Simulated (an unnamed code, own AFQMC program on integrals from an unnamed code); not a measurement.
**Al2H2 (singlet): AFQMC on the coupled-cluster ladder, 6-31G**

How near does AFQMC come to the top of the ladder for Al2H2 (singlet)?

Program: unnamed code, Gaussian basis, and an in-house AFQMC program on its integrals; all values are calculated. Level of theory: 6-31G, frozen cores. These are calculated values, not measurements.

The runs, in order: Full CI; CCSD(T) on RHF; PBE (unrestricted); Full CI; r2SCAN (unrestricted); CCSDT(Q) on RHF; PBE0 (unrestricted); CCSDTQ on RHF; B3LYP (unrestricted); CCSD(T) on RHF; CCSD(T) on RHF; PBE (unrestricted); wB97M-V (unrestricted); B2PLYP (unrestricted); r2SCAN (unrestricted); PBE0 (unrestricted); B3LYP (unrestricted); wB97M-V (unrestricted); B2PLYP (unrestricted); Phaseless AFQMC, CISD trial on RHF; Free-projection AFQMC, CISD trial on RHF; Free-projection AFQMC, CISD trial on RHF; UHF; CCSD(T) on UHF; Full CI in the symmetry of the determinant; CCSDT(Q) on UHF; CCSDTQ on UHF.

2 further runs of the same task are left out: 2 that didn't finish.

## 1. The geometry

The geometry is a PBE0/def2-TZVP stationary point (not a proven minimum) of the parent state, kept for this charge and spin.

4 atoms, charge 0, spin multiplicity 1.

Atoms are counted from 1 here; the program's logs count them from 0.

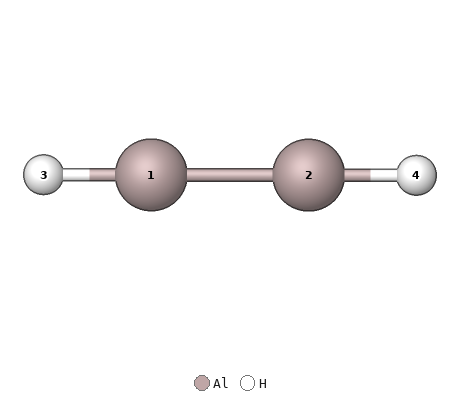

The geometry (aluminium light grey, hydrogen white); atoms are numbered from 1 in the order of the file.

## 2. Full CI

in.yaml

```yaml
crystal:
  periodic: [false, false, false]
  atoms:
    - {symbol: Al, position_ang: [0.000000, 0.000000, 1.150006]}
    - {symbol: Al, position_ang: [0.000000, 0.000000, -1.150006]}
    - {symbol: H, position_ang: [0.000000, 0.000000, 2.724549]}
    - {symbol: H, position_ang: [0.000000, 0.000000, -2.724549]}
basis:
  gaussian: {orbitals: 6-31G}
correlation: {method: fci, electrons: outside_noble_gas}
```

Command:

```console
$ dft run in.yaml --threads 1 --pin off --events-out ev --progress --plain --max-ram 24576MiB --backend cuda --devices 0, --max-vram 18GiB
```

What it wrote, cut to the lines that bear on the results:

```text
Functional definition: HF
  name "HF"
  cite "Fock, Z. Phys. 61, 126 (1930) doi:10.1007/BF01340294"
  parent pbe
[...]
592 factors; integrals over basis functions are off by at most 1.3e-7 eV
[...]
mean field -13192.65642733 eV, -484.8211814006 hartree, gradient 2.4e-6 eV, S^2 0.000000; 2 other end points of the search recorded, 0 dependent functions left out; unrestricted orbitals would lower it
10 core orbitals not correlated: weight in the atoms' cores, before any rotation towards them, 1.000 or more for the frozen orbitals, at most 0.000 for the correlated occupied ones
reference -13192.65642733 eV, -484.8211814006 hartree; 4, 4 occupied and 16, 16 virtual orbitals, 592 factors
state -13195.35977545 eV, -484.9205276117 hartree
Total energy: -13195.35977545 eV, -484.9205276117 hartree
```

Wall time 9 s (1 × NVIDIA H100 80GB HBM3 with 1 thread of AMD EPYC 7R13 (Zen 3), shared host).

From the report: 2,949,353 determinants, symmetry Ag.

## 3. CCSD(T) on RHF

Edit in.yaml of step 2 so:

```diff
@@ -9,2 +9,3 @@
   gaussian: {orbitals: 6-31G}
-correlation: {method: fci, electrons: outside_noble_gas}
+magnetization: {spin_polarized: false}
+correlation: {method: ccsd_t, electrons: outside_noble_gas, hamiltonian_folder: ham}
```

Launched as before.

What it wrote, cut to the lines that bear on the results:

```text
Functional definition: HF
  name "HF"
  cite "Fock, Z. Phys. 61, 126 (1930) doi:10.1007/BF01340294"
  parent pbe
[...]
340 factors; integrals over basis functions are off by at most 1.3e-4 eV
[...]
mean field -13192.65633746 eV, -484.8211780980 hartree, gradient 2.3e-6 eV, S^2 0.000000; 2 other end points of the search recorded, 0 dependent functions left out; unrestricted orbitals would lower it
[...]
reference -13192.65633746 eV, -484.8211780980 hartree; 4, 4 occupied and 16, 16 virtual orbitals, 340 factors
second order -1.76980124 eV of doubles, -0.00000000 eV of singles
cycle   1  -2.24311907 eV  change   -4.7e-1 eV  update   8.1e-2
[...]
cycle  14  -2.55188638 eV  change    2.3e-7 eV  update   1.5e-6
perturbative correction -0.06147949 eV, -0.0022593296 hartree
Total energy: -13195.26970333 eV, -484.9172175223 hartree
```

Wall time 1.8 s (1 × NVIDIA H100 80GB HBM3 with 1 thread of AMD EPYC 7R13 (Zen 3), shared host).

From the report: correlation -2.6134 eV; T1 0.014; largest double amplitude 0.18.

This run also writes the integrals to the folder ham.

## 4. PBE (unrestricted)

Edit in.yaml of step 3 so:

```diff
@@ -9,3 +9,4 @@
   gaussian: {orbitals: 6-31G}
-magnetization: {spin_polarized: false}
-correlation: {method: ccsd_t, electrons: outside_noble_gas, hamiltonian_folder: ham}
+magnetization: {spin_polarized: true, initial_magnetization: 0}
+hamiltonian: {xc: {name: PBE}}
+output: {orbitals: {seedname: orbitals}}
```

Command:

```console
$ dft run in.yaml --threads 1 --pin off --events-out ev --progress --plain --max-ram 8192MiB --backend cpu
```

What it wrote, cut to the lines that bear on the results:

```text
Functional definition: PBE
  name "PBE"
  cite "Perdew, Burke & Ernzerhof, Phys. Rev. Lett. 77, 3865 (1996) doi:10.1103/PhysRevLett.77.3865"
  parent pbe
[...]
340 factors; integrals over basis functions are off by at most 1.3e-4 eV
[...]
mean field -13214.64649419 eV, -485.6293014523 hartree, gradient 3.0e-5 eV, S^2 1.000001; 7 other end points of the search recorded, 0 dependent functions left out
reference -13214.64653718 eV, -485.6293030323 hartree; 14, 14 occupied and 16, 16 virtual orbitals, 340 factors
Total energy: -13214.64653718 eV, -485.6293030323 hartree
```

Wall time 4.1 s (1 thread of AMD EPYC 7R13 (Zen 3), shared host).

From the report: ⟨S²⟩ of the determinant 1.000 (pure singlet: 0.00). The determinant is far from a pure spin state, so its energy mixes those of several spin states (harmless only where they are near-degenerate, as at dissociation).

## 5. Full CI

in.yaml

```yaml
hamiltonian:
  integrals:
    folder: ../ham
correlation: {method: fci}
```

Command:

```console
$ dft run in.yaml --threads 1 --pin off --events-out ev --progress --plain --max-ram 24576MiB --backend cuda --devices 0, --max-vram 18GiB
```

What it wrote:

```text
Functional definition: HF
  name "HF"
  cite "Fock, Z. Phys. 61, 126 (1930) doi:10.1007/BF01340294"
  parent pbe
  exchange = exact_x
  correlation = 0
reference -13192.65633746 eV, -484.8211780980 hartree; 4, 4 occupied and 16, 16 virtual orbitals, 340 factors
state -13195.35966730 eV, -484.9205236371 hartree
Total energy: -13195.35966730 eV, -484.9205236371 hartree
```

Wall time 4.8 s (1 × NVIDIA H100 80GB HBM3 with 1 thread of AMD EPYC 7R13 (Zen 3), shared host).

From the report: 2,949,353 determinants.

## 6. r2SCAN (unrestricted)

in.yaml

```yaml
crystal:
  periodic: [false, false, false]
  atoms:
    - {symbol: Al, position_ang: [0.000000, 0.000000, 1.150006]}
    - {symbol: Al, position_ang: [0.000000, 0.000000, -1.150006]}
    - {symbol: H, position_ang: [0.000000, 0.000000, 2.724549]}
    - {symbol: H, position_ang: [0.000000, 0.000000, -2.724549]}
basis:
  gaussian: {orbitals: 6-31G}
magnetization: {spin_polarized: true, initial_magnetization: 0}
hamiltonian: {xc: {name: r2SCAN}}
```

Command:

```console
$ dft run in.yaml --threads 1 --pin off --events-out ev --progress --plain --max-ram 8192MiB --backend cpu
```

What it wrote, cut to the lines that bear on the results:

```text
Functional definition: r2SCAN
  name "r2SCAN"
  cite "Furness, Kaplan, Ning, Perdew & Sun, J. Phys. Chem. Lett. 11, 8208 (2020) doi:10.1021/acs.jpclett.0c02405"
  cite "Furness, Kaplan, Ning, Perdew & Sun, J. Phys. Chem. Lett. 11, 9248 (2020) doi:10.1021/acs.jpclett.0c03077"
  parent r2scan
[...]
340 factors; integrals over basis functions are off by at most 1.3e-4 eV
[...]
mean field -13220.68751507 eV, -485.8513048750 hartree, gradient 2.6e-5 eV, S^2 1.000004; 8 other end points of the search recorded, 0 dependent functions left out
reference -13220.68753323 eV, -485.8513055423 hartree; 14, 14 occupied and 16, 16 virtual orbitals, 340 factors
Total energy: -13220.68753323 eV, -485.8513055423 hartree
```

It took 6.5 s on 1 thread of AMD EPYC 7R13 (Zen 3), shared host.

From the report: ⟨S²⟩ of the determinant 1.000 (pure singlet: 0.00). The determinant is far from a pure spin state, so its energy mixes those of several spin states (harmless only where they are near-degenerate, as at dissociation).

## 7. CCSDT(Q) on RHF

Edit in.yaml of step 6 so:

```diff
@@ -9,3 +9,3 @@
   gaussian: {orbitals: 6-31G}
-magnetization: {spin_polarized: true, initial_magnetization: 0}
-hamiltonian: {xc: {name: r2SCAN}}
+magnetization: {spin_polarized: false}
+correlation: {method: ccsdt_q, electrons: outside_noble_gas}
```

Command:

```console
$ dft run in.yaml --threads 1 --pin off --events-out ev --progress --plain --max-ram 24576MiB --backend cuda --devices 0, --max-vram 18GiB
```

What it wrote, cut to the lines that bear on the results:

```text
Functional definition: HF
  name "HF"
  cite "Fock, Z. Phys. 61, 126 (1930) doi:10.1007/BF01340294"
  parent pbe
[...]
592 factors; integrals over basis functions are off by at most 1.3e-7 eV
[...]
mean field -13192.65642733 eV, -484.8211814006 hartree, gradient 2.4e-6 eV, S^2 0.000000; 2 other end points of the search recorded, 0 dependent functions left out; unrestricted orbitals would lower it
[...]
reference -13192.65642733 eV, -484.8211814006 hartree; 4, 4 occupied and 16, 16 virtual orbitals, 592 factors
second order -1.76983197 eV of doubles, -0.00000000 eV of singles
cycle   1  -2.24313337 eV  change   -4.7e-1 eV  update   8.4e-2
[...]
cycle  20  -2.67712467 eV  change   -1.8e-7 eV  update   5.1e-7
perturbative correction -0.02460784 eV, -0.0009043213 hartree
WARN: these amplitudes may be one of several solutions (largest doubles amplitude 0.77, level shift 0.00 eV)
Total energy: -13195.35815983 eV, -484.9204682389 hartree
```

Wall time 4.4 s (1 × NVIDIA H100 80GB HBM3 with 1 thread of AMD EPYC 7R13 (Zen 3), shared host).

From the report: correlation -2.7017 eV; T1 0.014; largest double amplitude 0.77. The report flags that the cluster equations may have other roots.

## 8. PBE0 (unrestricted)

Edit in.yaml of step 7 so:

```diff
@@ -9,3 +9,4 @@
   gaussian: {orbitals: 6-31G}
-magnetization: {spin_polarized: false}
-correlation: {method: ccsdt_q, electrons: outside_noble_gas}
+magnetization: {spin_polarized: true, initial_magnetization: 0}
+hamiltonian: {xc: {name: PBE0}}
+output: {orbitals: {seedname: orbitals}}
```

Command:

```console
$ dft run in.yaml --threads 1 --pin off --events-out ev --progress --plain --max-ram 8192MiB --backend cpu
```

What it wrote, cut to the lines that bear on the results:

```text
Functional definition: PBE0
  name "PBE0"
  cite "Adamo & Barone, J. Chem. Phys. 110, 6158 (1999) doi:10.1063/1.478522"
  cite "Perdew, Burke & Ernzerhof, Phys. Rev. Lett. 77, 3865 (1996) doi:10.1103/PhysRevLett.77.3865"
  parent pbe
[...]
340 factors; integrals over basis functions are off by at most 1.3e-4 eV
[...]
mean field -13215.88482967 eV, -485.6748094418 hartree, gradient 1.8e-5 eV, S^2 1.000000; 8 other end points of the search recorded, 0 dependent functions left out
reference -13215.88486186 eV, -485.6748106247 hartree; 14, 14 occupied and 16, 16 virtual orbitals, 340 factors
Total energy: -13215.88486186 eV, -485.6748106247 hartree
```

Run time: 3.7 s. Hardware: 1 thread of AMD EPYC 7R13 (Zen 3), shared host.

From the report: ⟨S²⟩ of the determinant 1.000 (pure singlet: 0.00). The determinant is far from a pure spin state, so its energy mixes those of several spin states (harmless only where they are near-degenerate, as at dissociation).

## 9. CCSDTQ on RHF

Edit in.yaml of step 8 so:

```diff
@@ -9,4 +9,3 @@
   gaussian: {orbitals: 6-31G}
-magnetization: {spin_polarized: true, initial_magnetization: 0}
-hamiltonian: {xc: {name: PBE0}}
-output: {orbitals: {seedname: orbitals}}
+magnetization: {spin_polarized: false}
+correlation: {method: ccsdtq, electrons: outside_noble_gas}
```

Command:

```console
$ dft run in.yaml --threads 1 --pin off --events-out ev --progress --plain --max-ram 24576MiB --backend cuda --devices 0, --max-vram 18GiB
```

What it wrote, cut to the lines that bear on the results:

```text
Functional definition: HF
  name "HF"
  cite "Fock, Z. Phys. 61, 126 (1930) doi:10.1007/BF01340294"
  parent pbe
[...]
592 factors; integrals over basis functions are off by at most 1.3e-7 eV
[...]
mean field -13192.65642733 eV, -484.8211814006 hartree, gradient 2.4e-6 eV, S^2 0.000000; 2 other end points of the search recorded, 0 dependent functions left out; unrestricted orbitals would lower it
10 core orbitals not correlated: weight in the atoms' cores, before any rotation towards them, 1.000 or more for the frozen orbitals, at most 0.000 for the correlated occupied ones
reference -13192.65642733 eV, -484.8211814006 hartree; 4, 4 occupied and 16, 16 virtual orbitals, 592 factors
second order -1.76983197 eV of doubles, -0.00000000 eV of singles
cycle   1  -2.24313379 eV  change   -4.7e-1 eV  update   8.4e-2
[...]
cycle  25  -2.70213657 eV  change    6.2e-7 eV  update   3.3e-7
WARN: these amplitudes may be one of several solutions (largest doubles amplitude 0.96, level shift 0.00 eV)
Total energy: -13195.35856389 eV, -484.9204830878 hartree
```

It took 5.5 s on 1 × NVIDIA H100 80GB HBM3 with 1 thread of AMD EPYC 7R13 (Zen 3), shared host.

From the report: correlation -2.7021 eV; T1 0.014; largest double amplitude 0.96. The report flags that the cluster equations may have other roots.

## 10. B3LYP (unrestricted)

Edit in.yaml of step 9 so:

```diff
@@ -9,3 +9,3 @@
   gaussian: {orbitals: 6-31G}
-magnetization: {spin_polarized: false}
-correlation: {method: ccsdtq, electrons: outside_noble_gas}
+magnetization: {spin_polarized: true, initial_magnetization: 0}
+hamiltonian: {xc: {name: B3LYP}}
```

Command:

```console
$ dft run in.yaml --threads 1 --pin off --events-out ev --progress --plain --max-ram 8192MiB --backend cpu
```

What it wrote, cut to the lines that bear on the results:

```text
Functional definition: B3LYP
  name "B3LYP"
  cite "Stephens, Devlin, Chabalowski & Frisch, J. Phys. Chem. 98, 11623 (1994) doi:10.1021/j100096a001"
  cite "Becke, Phys. Rev. A 38, 3098 (1988) doi:10.1103/PhysRevA.38.3098"
  cite "Lee, Yang & Parr, Phys. Rev. B 37, 785 (1988) doi:10.1103/PhysRevB.37.785"
  cite "Vosko, Wilk & Nusair, Can. J. Phys. 58, 1200 (1980) doi:10.1139/p80-159"
[...]
340 factors; integrals over basis functions are off by at most 1.3e-4 eV
[...]
mean field -13223.28636496 eV, -485.9468108468 hartree, gradient 5.0e-5 eV, S^2 1.000000; 9 other end points of the search recorded, 0 dependent functions left out
reference -13223.28659820 eV, -485.9468194182 hartree; 14, 14 occupied and 16, 16 virtual orbitals, 340 factors
Total energy: -13223.28659820 eV, -485.9468194182 hartree
```

Wall time 4.5 s (1 thread of AMD EPYC 7R13 (Zen 3), shared host).

From the report: ⟨S²⟩ of the determinant 1.000 (pure singlet: 0.00). The determinant is far from a pure spin state, so its energy mixes those of several spin states (harmless only where they are near-degenerate, as at dissociation).

## 11. CCSD(T) on RHF

Edit in.yaml of step 10 so:

```diff
@@ -8,4 +8,4 @@
 basis:
-  gaussian: {orbitals: 6-31G}
-magnetization: {spin_polarized: true, initial_magnetization: 0}
-hamiltonian: {xc: {name: B3LYP}}
+  gaussian: {orbitals: def2-TZVPP}
+magnetization: {spin_polarized: false}
+correlation: {method: ccsd_t, electrons: outside_noble_gas}
```

Command:

```console
$ dft run in.yaml --threads 1 --pin off --events-out ev --progress --plain --max-ram 24576MiB --backend cuda --devices 0, --max-vram 18GiB
```

What it wrote, cut to the lines that bear on the results:

```text
Functional definition: HF
  name "HF"
  cite "Fock, Z. Phys. 61, 126 (1930) doi:10.1007/BF01340294"
  parent pbe
[...]
662 factors; integrals over basis functions are off by at most 1.8e-3 eV
[...]
mean field -13194.52242616 eV, -484.8897555928 hartree, gradient 2.9e-6 eV, S^2 0.000000; 2 other end points of the search recorded, 0 dependent functions left out; unrestricted orbitals would lower it
[...]
reference -13194.52242616 eV, -484.8897555928 hartree; 4, 4 occupied and 98, 98 virtual orbitals, 662 factors
second order -3.78941832 eV of doubles, -0.00000000 eV of singles
cycle   1  -4.39758728 eV  change   -6.1e-1 eV  update   8.1e-2
[...]
cycle  12  -4.71809055 eV  change   -2.2e-6 eV  update   7.9e-6
perturbative correction -0.21131031 eV, -0.0077655107 hartree
Total energy: -13199.45182702 eV, -485.0709077331 hartree
```

Wall time 2.4 s (1 × NVIDIA H100 80GB HBM3 with 1 thread of AMD EPYC 7R13 (Zen 3), shared host).

From the report: correlation -4.9294 eV; T1 0.017; largest double amplitude 0.16.

(Part 1 of 3 ends here.)
